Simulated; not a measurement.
# Charge states of Pb_Ga in GaP

Pb on a Ga site (Pb_Ga) in GaP (F4̄3m), in a supercell of 54 atoms, by r²SCAN. Formation energies are given with chemical potentials of the pure elements. For Ga that is the Ga-rich limit. Other conditions shift all charge states alike, by an amount that depends on the compounds of Pb too. The solid line is the lowest formation energy, dotted lines continue each charge state, and the slope is the charge.

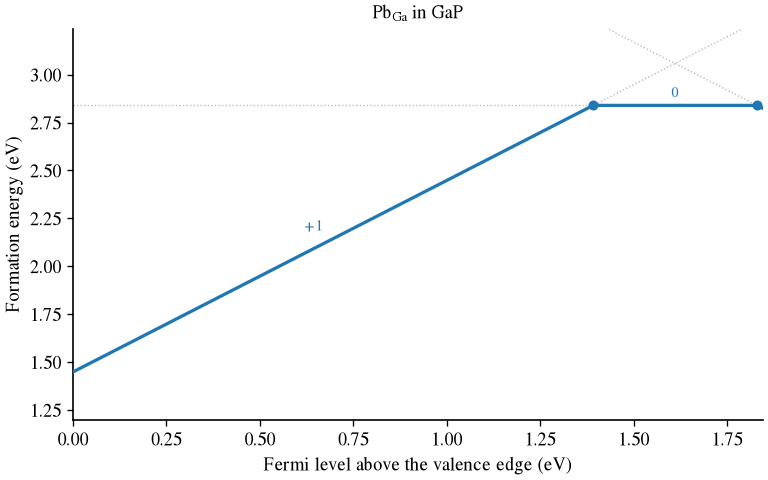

**Which charge state is the lowest with the Fermi level 0.4 eV above the valence edge, and what does the defect cost there?** +1, at 1.85 eV.

**Where is the level ε(0/−1)?** 1.83 eV above the valence edge, which is 0.02 eV below the conduction edge.

**Does it act as a donor or an acceptor when the Fermi level is in the middle of the gap?** As a donor: it is positively charged.

Levels within about 0.2 eV of a band edge can't be told from shallow ones in a cell of 54 atoms. Charge states from +1 to −1 were run. Charged states carry corrections for the periodic images and the potential's zero, of up to 0.33 eV. The gap is 1.85 eV in r²SCAN, as a rule still less than the measured one. Pb is taken from the pure element. If one of its compounds is more stable under these conditions, the defect costs more, by the same amount in every charge state.

Unless a measurement is named, the values are calculated.

Wall times in the study that this comes from, which may hold more runs than are used here, all on 4 threads of Arm Neoverse V1, shared host:

| run | level | formula | atoms | charge | k-mesh | cutoff | runs | wall time |
| --- | --- | --- | --- | --- | --- | --- | --- | --- |
| relaxation of atoms | r2SCAN | Ga26P27Pb | 54 | -1 | 2×2×2 | 500 eV | 1 | 16 min |
| relaxation of atoms | r2SCAN, spin-polarised | Ga26P27Pb | 54 | 0 | 2×2×2 | 500 eV | 1 | 27 min |
| relaxation of atoms | r2SCAN | Ga26P27Pb | 54 | +1 | 2×2×2 | 500 eV | 1 | 9.5 min |
| relaxation of atoms | r2SCAN, spin-polarised | Ga26P27Pb | 54 | +1 | 2×2×2 | 500 eV | 1 | 28 min |
| relaxation of atoms | r2SCAN, spin-polarised | Ga26P27Pb | 54 | -1 | 2×2×2 | 500 eV | 1 | 23 min |
| relaxation of atoms | r2SCAN | GaP | 2 | 0 | 6×6×6 | 500 eV | 1 | 2.5 s |
| SCF, from a saved state | r2SCAN | Ga26P27Pb | 54 | -1 | 2×2×2 | 500 eV | 1 | 1.9 min |
| SCF, from a saved state | r2SCAN, spin-polarised | Ga26P27Pb | 54 | 0 | 2×2×2 | 500 eV | 4 | 6.6 to 7.5 min each |
| SCF and fields at the nuclei, from a saved state | r2SCAN, spin-polarised | Ga26P27Pb | 54 | 0 | 2×2×2 | 500 eV | 1 | 3.6 min |
| SCF, from a saved state | r2SCAN | Ga26P27Pb | 54 | +1 | 2×2×2 | 500 eV | 1 | 1.9 min |
| SCF and fields at the nuclei, from a saved state | r2SCAN, spin-polarised | Ga26P27Pb | 54 | +1 | 2×2×2 | 500 eV | 1 | 3.6 min |
| SCF and fields at the nuclei, from a saved state | r2SCAN, spin-polarised | Ga26P27Pb | 54 | -1 | 2×2×2 | 500 eV | 1 | 4 min |
| SCF and bands | r2SCAN | GaP | 2 | 0 | 6×6×6 | 500 eV | 1 | 4 s |
| place-levels (post-processing) | r2SCAN | Ga26P27Pb | 54 | 0 | – | – | 1 | 0.6 s |

Each time is that of one step. Some steps read the files of earlier runs, which need not all be listed here.
